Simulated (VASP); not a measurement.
# Where the states of Nb₃Sb lie

Nb₃Sb in the cubic space group Pm3̄n, with a = 5.275 Å. Computed with r²SCAN in VASP (6 × 6 × 6 k-points). The cell was relaxed with r²SCAN. Zero is the Fermi level.

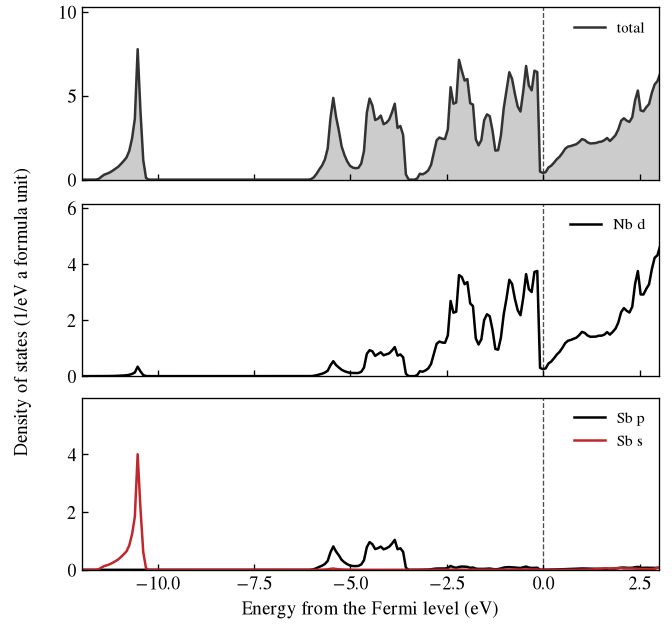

The density of states at the Fermi level is 0.40 per eV and formula unit; within 0.3 eV of it the states are mostly Nb d (about 60 %). That is little: over the 2 eV below, the mean is 4.1, so the Fermi level sits in a dip. Free of electron–phonon enhancement, the electronic heat capacity that goes with it has γ = 0.94 mJ/(mol K²). The filled states reach without a break from zero down to about −3.3 eV and hold 12 electrons a formula unit; taken together they are mostly Nb d (about 55 %). The next group, from −6.0 to −3.6 eV, holds 6 electrons. The next group, from −11.5 to −10.3 eV, holds 2 electrons: mainly Sb s (about 50 %). The run's other 24 electrons a formula unit lie deeper. Shares are parts of the total, and like the curves by orbital they count only what lies inside spheres round the atoms. The run leaves out spin–orbit coupling, which for Sb splits and shifts bands noticeably.

Cost of the run (VASP, SCF and DOS, r2SCAN, Nb3Sb, 8 atoms, k-mesh 6×6×6, cutoff 400 eV): 2.1 min of wall time on 4 MPI ranks of AMD EPYC 7R13 (Zen 3), shared host.
